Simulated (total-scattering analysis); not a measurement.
# Liquid Pd: a peak for each shell of neighbours

The sample is liquid Pd at 1980 K, 800 atoms in a periodic box. The method: classical molecular dynamics, EAM universal-3 functions (Foiles, Baskes and Daw, Phys. Rev. B 33, 7983 (1986)). The density is 10.64 g/cm³. All curves are averages over 8.0 ps. How it was made: 800 atoms placed at random at 10.5 g/cm³, melted at 2470 K for 8 ps, cooled at 100 K/ps.

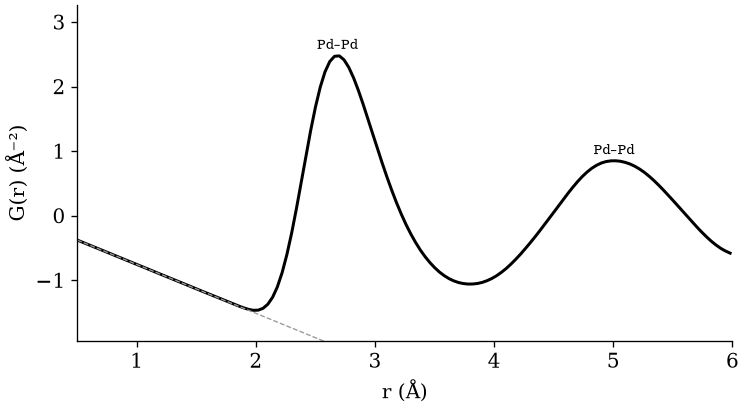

The first peak marks the nearest neighbours, whose g(r) is highest at 2.63 Å; up to the first minimum of g(r), at 3.72 Å, there are 12.6 of them. g(r) is still 0.6 there, so the count depends on where the shell is taken to end. Further peaks are lower, because the order fades with distance. At small r no two atoms meet, and G(r) follows −4πρ₀r (dashed) with ρ₀ = 0.0602 atoms per Å³. Measured curves are checked by that slope. The curve includes the broadening of a measurement up to Q = 18 Å⁻¹ with a Lorch window.

Values given without a source come from calculations.

Cost of the run (LAMMPS, dynamics of 35439 steps in all, Pd, 800 atoms): 32 s of wall time on 1 thread of Arm Neoverse V1, shared host.
